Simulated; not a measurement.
# CHB (singlet): correlated methods under varied settings at distance C2–H3 = 1.083 Å

Aim: run CHB (singlet) at one geometry under a spread of methods and options, and see what each costs and gives.

Program: an electronic-structure code, Gaussian basis. Level of theory: the settings change from run to run. These are calculated values, not measurements.

17 further runs of the same task are left out: 7 that didn't finish, 10 set aside as unsound or not needed.

### 1 The geometry

The geometry derives from a PBE0/def2-TZVP stationary point (not a proven minimum). One bond is set to the value named and the two fragments are kept rigid.

3 atoms, charge 0, spin multiplicity 1.

Atoms are counted from 1 here; the program's logs count them from 0.

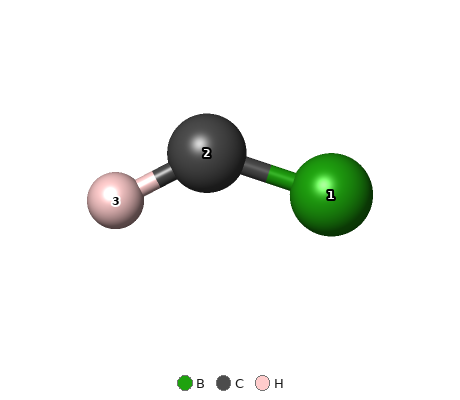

The geometry (boron green, carbon dark grey, hydrogen pink); atoms are numbered from 1 in the order of the file.

### 2 CASSCF(8,5)/cc-pVDZ

Contents of in.yaml:

```yaml
crystal:
  periodic: [false, false, false]
  atoms:
    - {symbol: B, position_ang: [0.000000, 0.084416, 0.783587]}
    - {symbol: C, position_ang: [0.000000, -0.120961, -0.584032]}
    - {symbol: H, position_ang: [0.000000, 0.535945, -1.445249]}
basis:
  gaussian: {orbitals: cc-pVDZ}
hamiltonian: {pseudopotentials: {relativity: scalar}}
correlation: {active_space: {window: {electrons: 8, orbitals: 5}}}
scf: {lower_state_search: off}
output: {forces: true}
```

On the command line:

```sh
dft run in.yaml --threads 1 --pin off --events-out ev --progress --plain --max-ram 2393MiB
```

The program printed:

```text
Functional definition: HF
  name "HF"
  cite "Fock, Z. Phys. 61, 126 (1930) doi:10.1007/BF01340294"
  parent pbe
  exchange = exact_x
  correlation = 0
these checks for a lower state are left out or cut short: stability, starts, cluster_reference, orbital_swaps, neighbouring_geometries, increment
310 factors; integrals over basis functions are off by at most 1.1e-3 eV
mean field evaluation 1: about -1708.0793 eV, gradient 2.7e1 eV
mean field evaluation 2: about -1708.0813 eV, gradient 2.7e1 eV
mean field evaluation 4: about -1710.9274 eV, gradient 3.4e0 eV
mean field evaluation 8: about -1711.2112 eV, gradient 4.3e-1 eV
mean field -1711.22058460 eV, -62.8861965772 hartree, gradient 1.9e-6 eV, S^2 0.000000; 0 other end points of the search recorded, 0 dependent functions left out
reference -1711.22058460 eV, -62.8861965772 hartree; 6, 6 occupied and 27, 27 virtual orbitals, 310 factors
state -1713.08897361 eV, -62.9548586069 hartree
the calculation of the forces begins
Total energy: -1713.08897361 eV, -62.9548586069 hartree
Relativity: scalar
Atom 0 at     0.000000     0.084416     0.783587 Å, force    -0.000000    -0.170256    -0.033017 eV/Å
Atom 1 at     0.000000    -0.120961    -0.584032 Å, force     0.000000     0.429226     0.037639 eV/Å
Atom 2 at     0.000000     0.535945    -1.445249 Å, force    -0.000000    -0.258969    -0.004622 eV/Å
Dipole moment:     0.000000     0.010202     0.096090 e Å
Checks for a lower state left out: stability, starts, cluster_reference, orbital_swaps, neighbouring_geometries, increment
```

It took 0.15 s on 1 thread of Intel Xeon 6975P-C, shared host.

From the report: 25 determinants; active occupations 2.00, 2.00, 2.00, 1.44, 0.56.

### 3 CISD/6-31++G**

Contents of in.yaml:

```yaml
crystal:
  periodic: [false, false, false]
  atoms:
    - {symbol: B, position_ang: [0.000000, 0.084416, 0.783587]}
    - {symbol: C, position_ang: [0.000000, -0.120961, -0.584032]}
    - {symbol: H, position_ang: [0.000000, 0.535945, -1.445249]}
basis:
  gaussian: {orbitals: "6-31++G**"}
correlation: {active_space: {ras: {orbitals: [4, 0, 38], electrons: 8, max_holes: 2, max_particles: 2}, fixed_orbitals: true}}
```

Launched as before.

The program printed:

```text
Functional definition: HF
  name "HF"
  cite "Fock, Z. Phys. 61, 126 (1930) doi:10.1007/BF01340294"
  parent pbe
  exchange = exact_x
  correlation = 0
391 factors; integrals over basis functions are off by at most 1.0e-3 eV
mean field evaluation 1: about -1706.5114 eV, gradient 3.3e1 eV
mean field evaluation 2: about -1706.5138 eV, gradient 3.3e1 eV
mean field evaluation 4: about -1710.2885 eV, gradient 3.5e0 eV
mean field evaluation 8: about -1710.5855 eV, gradient 6.6e-1 eV
mean field evaluation 16: about -1710.6115 eV, gradient 2.1e-6 eV
mean field evaluation 32: about -1710.6166 eV, gradient 1.8e-3 eV
mean field evaluation 64: about -1694.2872 eV, gradient 1.7e1 eV
mean field evaluation 96: about -1710.6164 eV, gradient 1.1e-1 eV
mean field evaluation 128: about -1710.6042 eV, gradient 1.0e0 eV
mean field -1710.61661593 eV, -62.8640011379 hartree, gradient 6.4e-6 eV, S^2 0.000000; 12 other end points of the search recorded, 0 dependent functions left out
reference -1710.61661593 eV, -62.8640011379 hartree; 6, 6 occupied and 38, 38 virtual orbitals, 391 factors
state -1716.49964760 eV, -63.0801985640 hartree
Total energy: -1716.49964760 eV, -63.0801985640 hartree
```

Wall time 0.75 s (1 thread of Intel Xeon 6975P-C, shared host).

From the report: 31,845 determinants.

### 4 NEVPT4(SD)(8,5)/6-31G*

Contents of in.yaml:

```yaml
crystal:
  periodic: [false, false, false]
  atoms:
    - {symbol: B, position_ang: [0.000000, 0.084416, 0.783587]}
    - {symbol: C, position_ang: [0.000000, -0.120961, -0.584032]}
    - {symbol: H, position_ang: [0.000000, 0.535945, -1.445249]}
basis:
  gaussian: {orbitals: "6-31G*"}
correlation: {method: fic_nevpt4_sd, electrons: outside_noble_gas, active_space: {window: {electrons: 8, orbitals: 5}, states: [{multiplicity: 1, weights: [0.5, 1, 1]}, {multiplicity: 3, weights: [1]}], root: 2}}
scf: {lower_state_search: light}
```

Launched as before.

The program printed (excerpt; [...] marks lines left out):

```text
Functional definition: HF
  name "HF"
  cite "Fock, Z. Phys. 61, 126 (1930) doi:10.1007/BF01340294"
  parent pbe
[...]
550 factors; integrals over basis functions are off by at most 2.1e-7 eV
[...]
mean field -1710.33891270 eV, -62.8537957325 hartree, gradient 1.7e-6 eV, S^2 0.000000; 10 other end points of the search recorded, 0 dependent functions left out; unrestricted orbitals would lower it
reference -1710.33628733 eV, -62.8536992517 hartree; 6, 6 occupied and 26, 26 virtual orbitals, 550 factors
state -1711.90930061 eV, -62.9115064235 hartree
state -1711.47574320 eV, -62.8955734828 hartree
state -1709.76793354 eV, -62.8328126351 hartree
state -1711.90930061 eV, -62.9115064235 hartree; corrected -1717.20436200 eV, -63.1060963405 hartree
state -1711.47574320 eV, -62.8955734828 hartree; corrected -1716.87563153 eV, -63.0940157188 hartree
state -1709.76793354 eV, -62.8328126351 hartree; corrected -1715.14776517 eV, -63.0305178010 hartree
state -1712.35535184 eV, -62.9278985039 hartree
state -1712.35535184 eV, -62.9278985039 hartree; corrected -1717.55695162 eV, -63.1190537702 hartree
Total energy: -1715.14776517 eV, -63.0305178010 hartree
```

It took 0.69 s on 1 thread of Intel Xeon 6975P-C, shared host.

From the report: 17 determinants; active occupations (of the averaged states) 2.00, 2.00, 1.88, 1.25, 0.87.

### 5 CCSDT on RHF/def2-SVPD

Contents of in.yaml:

```yaml
crystal:
  periodic: [false, false, false]
  atoms:
    - {symbol: B, position_ang: [0.000000, 0.084416, 0.783587]}
    - {symbol: C, position_ang: [0.000000, -0.120961, -0.584032]}
    - {symbol: H, position_ang: [0.000000, 0.535945, -1.445249]}
basis:
  gaussian: {orbitals: def2-SVPD}
magnetization: {spin_polarized: false}
correlation: {method: ccsdt, electrons: valence}
```

Same command.

The program printed (excerpt; [...] marks lines left out):

```text
Functional definition: HF
  name "HF"
  cite "Fock, Z. Phys. 61, 126 (1930) doi:10.1007/BF01340294"
  parent pbe
[...]
820 factors; integrals over basis functions are off by at most 2.1e-7 eV
[...]
mean field -1709.11521527 eV, -62.8088256814 hartree, gradient 1.5e-6 eV, S^2 0.000000; 12 other end points of the search recorded, 0 dependent functions left out; unrestricted orbitals would lower it
[...]
determinant -1709.11521527 eV, -62.8088256814 hartree, with singles and doubles -1715.86403422 eV, -63.0568402033 hartree
determinant -1709.09670541 eV, -62.8081454565 hartree, with singles and doubles -1715.99378964 eV, -63.0616086267 hartree
determinant -1708.90384215 eV, -62.8010578622 hartree, with singles and doubles -1714.34129770 eV, -63.0008806682 hartree
determinant -1707.14646061 eV, -62.7364752820 hartree, with singles and doubles -1714.97169464 eV, -63.0240473285 hartree
determinant -1709.11521527 eV, -62.8088256814 hartree, with singles and doubles -1715.98410508 eV, -63.0612527257 hartree
determinant -1709.09670541 eV, -62.8081454565 hartree, with singles and doubles -1715.98026811 eV, -63.0611117198 hartree
[...]
unrestricted determinant -1711.49811283 eV, -62.8963955513 hartree, S^2 1.2797
2 core orbitals not correlated: weight in the atoms' cores, before any rotation towards them, 1.000 or more for the frozen orbitals, at most 0.000 for the correlated occupied ones
reference -1709.09670541 eV, -62.8081454565 hartree; 4, 4 occupied and 42, 42 virtual orbitals, 820 factors
second order -5.72429260 eV of doubles, -0.00000000 eV of singles
cycle   1  -6.01602729 eV  change   -2.9e-1 eV  update   1.7e-1
[...]
cycle  27  -7.48864446 eV  change   -4.1e-7 eV  update   1.4e-7
Total energy: -1716.58534987 eV, -63.0833480644 hartree
```

Run time: 6 s. Hardware: 1 thread of Intel Xeon 6975P-C, shared host.

From the report: correlation -7.4886 eV; T1 0.090; largest double amplitude 0.48.

### 6 MP2 on RHF/cc-pVDZ

in.yaml: that of step 5 with these lines changed.

```diff
@@ -7,4 +7,5 @@
 basis:
-  gaussian: {orbitals: def2-SVPD}
+  gaussian: {orbitals: cc-pVDZ, fitting: {mean_field: def2-universal-jkfit}}
 magnetization: {spin_polarized: false}
-correlation: {method: ccsdt, electrons: valence}
+correlation: {method: mp2, electrons: valence}
+scf: {lower_state_search: light}
```

The command is unchanged.

The program printed (excerpt; [...] marks lines left out):

```text
Functional definition: HF
  name "HF"
  cite "Fock, Z. Phys. 61, 126 (1930) doi:10.1007/BF01340294"
  parent pbe
[...]
168 factors; integrals over basis functions are off by at most 2.5e-1 eV
[...]
mean field -1710.67163035 eV, -62.8660228804 hartree, gradient 1.9e-6 eV, S^2 0.000000; 10 other end points of the search recorded, 0 dependent functions left out; unrestricted orbitals would lower it
[...]
unrestricted determinant -1712.94947351 eV, -62.9497320727 hartree, S^2 1.2718
2 core orbitals not correlated: weight in the atoms' cores, before any rotation towards them, 1.000 or more for the frozen orbitals, at most 0.000 for the correlated occupied ones
reference -1710.67163035 eV, -62.8660228804 hartree; 4, 4 occupied and 27, 27 virtual orbitals, 168 factors
second order -5.15829802 eV of doubles, -0.00000000 eV of singles
Total energy: -1715.82992837 eV, -63.0555868363 hartree
```

Run time: 0.18 s. Hardware: 1 thread of Intel Xeon 6975P-C, shared host.

### 7 NEVPT2(4,4)/cc-pVDZ

Contents of in.yaml:

```yaml
crystal:
  periodic: [false, false, false]
  atoms:
    - {symbol: B, position_ang: [0.000000, 0.084416, 0.783587]}
    - {symbol: C, position_ang: [0.000000, -0.120961, -0.584032]}
    - {symbol: H, position_ang: [0.000000, 0.535945, -1.445249]}
basis:
  gaussian: {orbitals: cc-pVDZ, point_charges: [{charge: 1.00, position_ang: [3.337, 0.161, 0.640]}]}
correlation: {method: sc_nevpt2, electrons: outside_noble_gas, active_space: {window: {electrons: 4, orbitals: 4}}}
```

Launched as before.

The program printed:

```text
Functional definition: HF
  name "HF"
  cite "Fock, Z. Phys. 61, 126 (1930) doi:10.1007/BF01340294"
  parent pbe
  exchange = exact_x
  correlation = 0
310 factors; integrals over basis functions are off by at most 1.1e-3 eV
mean field evaluation 1: about -1708.4530 eV, gradient 2.5e1 eV
mean field evaluation 2: about -1708.4549 eV, gradient 2.5e1 eV
mean field evaluation 4: about -1710.9195 eV, gradient 3.4e0 eV
mean field evaluation 8: about -1711.2845 eV, gradient 5.6e-1 eV
mean field evaluation 16: about -1711.3439 eV, gradient 2.6e-6 eV
mean field evaluation 32: about -1710.5861 eV, gradient 1.3e1 eV
mean field -1711.34388688 eV, -62.8907278524 hartree, gradient 2.8e-6 eV, S^2 0.000000; 6 other end points of the search recorded, 0 dependent functions left out; unrestricted orbitals would lower it
reference -1711.34388688 eV, -62.8907278524 hartree; 6, 6 occupied and 27, 27 virtual orbitals, 310 factors
state -1713.95664462 eV, -62.9867449283 hartree
state -1713.95664462 eV, -62.9867449283 hartree; corrected -1717.51927108 eV, -63.1176690359 hartree
Total energy: -1717.51927108 eV, -63.1176690359 hartree
```

Run time: 0.42 s. Hardware: 1 thread of Intel Xeon 6975P-C, shared host.

From the report: 36 determinants; active occupations 1.89, 1.59, 0.41, 0.11.

### 8 CCSDT(Q) on UHF/cc-pVDZ

Contents of in.yaml:

```yaml
crystal:
  periodic: [false, false, false]
  atoms:
    - {symbol: B, position_ang: [0.000000, 0.084416, 0.783587]}
    - {symbol: C, position_ang: [0.000000, -0.120961, -0.584032]}
    - {symbol: H, position_ang: [0.000000, 0.535945, -1.445249]}
basis:
  gaussian: {orbitals: cc-pVDZ}
magnetization: {spin_polarized: true, initial_magnetization: 0}
correlation: {method: ccsdt_q, electrons: outside_noble_gas, diis_vectors: 12}
accuracy: high
```

The command is unchanged.

The program printed (excerpt; [...] marks lines left out):

```text
Functional definition: HF
  name "HF"
  cite "Fock, Z. Phys. 61, 126 (1930) doi:10.1007/BF01340294"
  parent pbe
[...]
676 factors; integrals over basis functions are off by at most 2.3e-9 eV
[...]
mean field -1712.94976421 eV, -62.9497427557 hartree, gradient 2.2e-8 eV, S^2 1.271755; 18 other end points of the search recorded, 0 dependent functions left out
determinant -1712.94976421 eV, -62.9497427557 hartree, with singles and doubles -1717.66046804 eV, -63.1228579283 hartree
determinant -1712.86419099 eV, -62.9465979979 hartree, with singles and doubles -1717.69482128 eV, -63.1241203868 hartree
determinant -1710.44456861 eV, -62.8576785154 hartree, with singles and doubles -1715.69014884 eV, -63.0504500334 hartree
determinant -1709.73590539 eV, -62.8316356226 hartree, with singles and doubles -1715.44900821 eV, -63.0415882785 hartree
determinant -1712.94976421 eV, -62.9497427557 hartree, with singles and doubles -1717.67195290 eV, -63.1232799892 hartree
determinant -1712.86419099 eV, -62.9465979979 hartree, with singles and doubles -1717.71635560 eV, -63.1249117583 hartree
2 core orbitals not correlated: weight in the atoms' cores, before any rotation towards them, 1.000 or more for the frozen orbitals, at most 0.000 for the correlated occupied ones
reference -1712.86419099 eV, -62.9465979979 hartree; 4, 4 occupied and 27, 27 virtual orbitals, 676 factors
second order -3.77636330 eV of doubles, -0.00000000 eV of singles
cycle   1  -4.25058465 eV  change   -4.7e-1 eV  update   8.7e-2
[...]
cycle  55  -5.25960889 eV  change   2.2e-10 eV  update  3.6e-10
perturbative correction -0.08498074 eV, -0.0031229848 hartree
WARN: in the space of 8 natural orbitals, full CI finds another state of this spin 0.214 eV below this run's state, or below the method's energy where it doesn't find this run's state
WARN: the results are in doubt because among natural orbitals full CI differs from the method by +0.580 eV
Total energy: -1718.20878062 eV, -63.1430080442 hartree
In doubt: among natural orbitals full CI differs from the method by +0.580 eV
```

It took 12 s on 1 thread of Intel Xeon 6975P-C, shared host.

From the report: ⟨S²⟩ of the determinant 1.378 (pure singlet: 0.00); correlation -5.3446 eV; T1 0.096; largest double amplitude 0.46. The determinant is far from a pure spin state, so its energy mixes those of several spin states (harmless only where they are near-degenerate, as at dissociation). Mind the lines of doubt at the end of the log.

### 9 CCSD(T)/6-31++G**

Contents of in.yaml:

```yaml
crystal:
  periodic: [false, false, false]
  atoms:
    - {symbol: B, position_ang: [0.000000, 0.084416, 0.783587]}
    - {symbol: C, position_ang: [0.000000, -0.120961, -0.584032]}
    - {symbol: H, position_ang: [0.000000, 0.535945, -1.445249]}
basis:
  gaussian: {orbitals: "6-31++G**"}
magnetization: {spin_polarized: false}
hamiltonian: {xc: {name: r2SCAN}}
correlation: {method: ccsd_t, electrons: outside_noble_gas}
output: {forces: true}
```

Launched as before.

The program printed (excerpt; [...] marks lines left out):

```text
Functional definition: r2SCAN
  name "r2SCAN"
  cite "Furness, Kaplan, Ning, Perdew & Sun, J. Phys. Chem. Lett. 11, 8208 (2020) doi:10.1021/acs.jpclett.0c02405"
  cite "Furness, Kaplan, Ning, Perdew & Sun, J. Phys. Chem. Lett. 11, 9248 (2020) doi:10.1021/acs.jpclett.0c03077"
  parent r2scan
[...]
391 factors; integrals over basis functions are off by at most 1.0e-3 eV
[...]
mean field -1721.06966755 eV, -63.2481436997 hartree, gradient 4.9e-6 eV, S^2 0.000000; 7 other end points of the search recorded, 0 dependent functions left out; unrestricted orbitals would lower it
[...]
unrestricted determinant -1712.91166975 eV, -62.9483428101 hartree, S^2 1.2753
2 core orbitals not correlated: weight in the atoms' cores, before any rotation towards them, 1.000 or more for the frozen orbitals, at most 0.000 for the correlated occupied ones
reference -1710.19834879 eV, -62.8486301039 hartree; 4, 4 occupied and 38, 38 virtual orbitals, 391 factors
second order -6.61835556 eV of doubles, -0.22194251 eV of singles
cycle   1  -6.32064373 eV  change    5.1e-1 eV  update   1.4e-1
[...]
cycle  19  -7.06067593 eV  change   -1.5e-7 eV  update   1.7e-7
perturbative correction -0.59447798 eV, -0.0218466628 hartree
[...]
Total energy: -1717.85350270 eV, -63.1299518211 hartree
Atom 0 at     0.000000     0.084416     0.783587 Å, force     0.000000     0.195623     1.236455 eV/Å
Atom 1 at     0.000000    -0.120961    -0.584032 Å, force     0.000000    -0.196353    -1.256201 eV/Å
Atom 2 at     0.000000     0.535945    -1.445249 Å, force    -0.000000     0.000729     0.019747 eV/Å
Dipole moment:     0.000000    -0.008574     0.041314 e Å
```

It took 2.4 s on 1 thread of Intel Xeon 6975P-C, shared host.

From the report: correlation -7.6552 eV; T1 0.017; largest double amplitude 0.30. The orbitals are Kohn-Sham ones, so correlation energy and T1 don't compare with those on Hartree-Fock orbitals.

### 10 CCSDT(Q) on UHF/cc-pVDZ

Contents of in.yaml:

```yaml
crystal:
  periodic: [false, false, false]
  atoms:
    - {symbol: B, position_ang: [0.000000, 0.084416, 0.783587]}
    - {symbol: C, position_ang: [0.000000, -0.120961, -0.584032]}
    - {symbol: H, position_ang: [0.000000, 0.535945, -1.445249]}
basis:
  gaussian: {orbitals: cc-pVDZ}
magnetization: {spin_polarized: true, initial_magnetization: 0}
correlation: {method: ccsdt_q, electrons: outside_noble_gas}
accuracy: high
scf: {omitted_lower_state_checks: [cluster_reference]}
```

Launched as before.

The program printed (excerpt; [...] marks lines left out):

```text
Functional definition: HF
  name "HF"
  cite "Fock, Z. Phys. 61, 126 (1930) doi:10.1007/BF01340294"
  parent pbe
[...]
676 factors; integrals over basis functions are off by at most 2.3e-9 eV
[...]
mean field -1712.94976421 eV, -62.9497427557 hartree, gradient 2.2e-8 eV, S^2 1.271755; 16 other end points of the search recorded, 0 dependent functions left out
2 core orbitals not correlated: weight in the atoms' cores, before any rotation towards them, 1.000 or more for the frozen orbitals, at most 0.000 for the correlated occupied ones
reference -1712.94976421 eV, -62.9497427557 hartree; 4, 4 occupied and 27, 27 virtual orbitals, 676 factors
second order -3.74609921 eV of doubles, -0.00000000 eV of singles
cycle   1  -4.21655167 eV  change   -4.7e-1 eV  update   8.3e-2
[...]
cycle  61  -4.96212218 eV  change  -1.9e-10 eV  update  9.2e-10
perturbative correction -0.01595794 eV, -0.0005864433 hartree
Total energy: -1717.92784433 eV, -63.1326838258 hartree
Checks for a lower state left out: cluster_reference
```

Run time: 11 s. Hardware: 1 thread of Intel Xeon 6975P-C, shared host.

From the report: ⟨S²⟩ of the determinant 1.272 (pure singlet: 0.00); correlation -4.9781 eV; T1 0.072; largest double amplitude 0.13. The determinant is far from a pure spin state, so its energy mixes those of several spin states (harmless only where they are near-degenerate, as at dissociation).

### 11 All runs side by side

 † marks a result that the program doubts.

```
                                                level         correlated  functions  energy (eV)    time
                 CASSCF(8,5)/cc-pVDZ (relativity set)                            33   -1713.0890  0.15 s
                                       CISD/6-31++G**            valence         44   -1716.4996  0.75 s
NEVPT4(SD)(8,5)/6-31G* (excited root 2 of an average)  outside noble gas         32   -1715.1478  0.69 s
                               CCSDT on RHF/def2-SVPD            valence         48   -1716.5853     6 s
                                   MP2 on RHF/cc-pVDZ            valence         33   -1715.8299  0.18 s
          NEVPT2(4,4)/cc-pVDZ (beside a point charge)  outside noble gas         33   -1717.5193  0.42 s
                            CCSDT(Q) on UHF/cc-pVDZ †  outside noble gas         33   -1718.2088    12 s
               CCSD(T)/6-31++G** (on r2SCAN orbitals)  outside noble gas         44   -1717.8535   2.4 s
                              CCSDT(Q) on UHF/cc-pVDZ  outside noble gas         33   -1717.9278    11 s
```

### 12 Summary of results

| quantity | value |
| --- | --- |
| runs | 9 |
| quickest | CASSCF(8,5)/cc-pVDZ (relativity set), 0.15 s |
| slowest | CCSDT(Q) on UHF/cc-pVDZ †, 12 s |

**Reading.** Total energies in different bases, with other cores or another treatment of relativity can't be set against each other. CCSDT(Q) on UHF/cc-pVDZ † took 77 times as long as CASSCF(8,5)/cc-pVDZ (relativity set); the jobs differ in more than the method.
